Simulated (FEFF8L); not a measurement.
# ErFe₂Ge₂: extended fine structure at the Ge K edge at several temperatures

ErFe₂Ge₂ (space group I4/mmm, No. 139), a = 3.932 Å and c = 10.417 Å. The EXAFS of the Ge atoms was computed with FEFF from the structure: scattering paths within 4.9 Å, amplitude factor 1. Left: the oscillations, weighted by k². Right: the size of their Fourier transform over k from 3 to 14.5 1/Å. The nearest neighbours are four Fe at 2.36 Å, one Ge at 2.60 Å, four Er at 3.07 Å and four Ge at 3.81 Å.

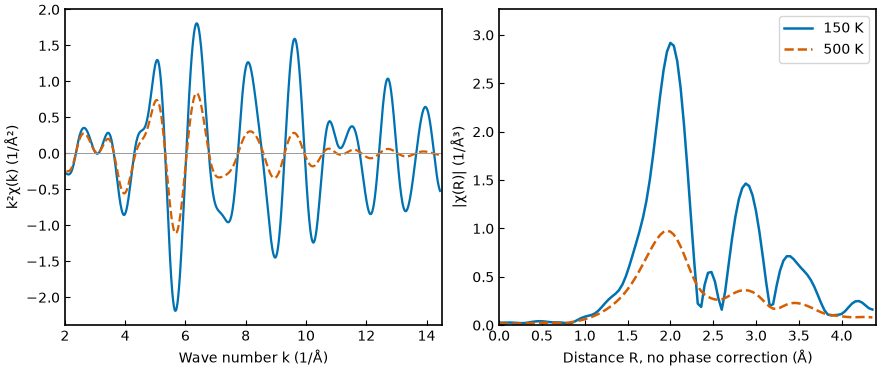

From 150 to 500 K the oscillations between 8 and 12 1/Å shrink to 21 % of their size, and the transform's peak at 2.01 Å, the highest at 150 K, to 33 %. The thermal motion of the atoms smears the distances, which damps the signal more the larger k is. Its size comes from a correlated Debye model with an assumed Debye temperature of 290 K, not from measured or computed vibrations. As all pairs share one Debye temperature, stiff bonds come out too soft and soft ones too stiff. The atoms keep the same mean places at all temperatures: expansion and changes of structure are left out.

Wall times of the underlying runs (FEFF8L, ErFe2Ge2, core hole full), all on 1 thread of Arm Neoverse N1, shared host:

| run | wall time |
| --- | --- |
| EXAFS paths | 2.3 s |
| EXAFS from stored paths | 0.2 s |

Each time is that of one step. Some steps read the files of earlier runs, which need not all be listed here.
